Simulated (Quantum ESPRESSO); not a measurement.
Two runs for the In K edge of atom 1 in Sc3InN (Pm-3m). Run A: Quantum ESPRESSO XSpectra, PBEsol, excited-electron core hole (neutral cell), 10-atom cell with 6.3 Å between holes, 5×5×5 k points, dipole transitions, Lorentzian half width 0.4 eV. Run B differs in one choice.

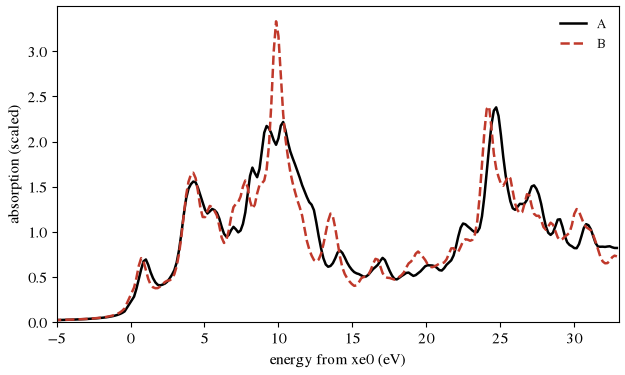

Energy from the energy zero of the input (xe0, at the border of filled and empty states); intensity scaled to a mean of 1 over the first 20 eV.

Q: What was changed?
a) the size of the supercell
b) the broadening
c) the volume of the cell
d) the k mesh of the field

(a): run B changes the supercell atoms from 10 to 5. Against the first run the r.m.s. difference is 23 %. The highest intensity below 24 eV goes from 10.3 eV (2.22) to 9.8 eV (3.33). Other settings could leave a like mark; this is the one that was changed.

Wall times in the study that this comes from, which may hold more runs than are used here (PBEsol, Sc3InN, cutoff 50 Ry), all on 4 MPI ranks of AMD EPYC 9R45 (Zen 5), shared host:

| program | run | atoms | k-mesh | core hole | wall time |
| --- | --- | --- | --- | --- | --- |
| Quantum ESPRESSO's pw.x | SCF | 5 | 6×6×6 | – | 14 s |
| Quantum ESPRESSO's pw.x | SCF | 10 | 6×6×6 | XCH | 46 s |
| Quantum ESPRESSO's xspectra.x | absorption spectrum | 10 | 5×5×5 | XCH | 66 s |
| Quantum ESPRESSO's pw.x | SCF (altered settings) | 5 | 6×6×6 | XCH | 19 s |
| Quantum ESPRESSO's xspectra.x | absorption spectrum (altered settings) | 5 | 5×5×5 | XCH | 15 s |

Each time is that of one step. Some steps read the files of earlier runs, which need not all be listed here.

[Hosts, paths, dates, database ids (printed as entryN), source tags and the programs' standing remarks are cut or masked in the printed files.]

[Lists of maxima count a maximum above −3 eV only where it reaches 4 % of the highest in the window and stands out from its surroundings by 2 % of it (1.5 % where it reaches 55 %); shoulders and weaker maxima are passed over, and of the rest the first, up to two pre-edge ones and the few strongest are named.]

[This study's Quantum ESPRESSO runs used version 7.5.]
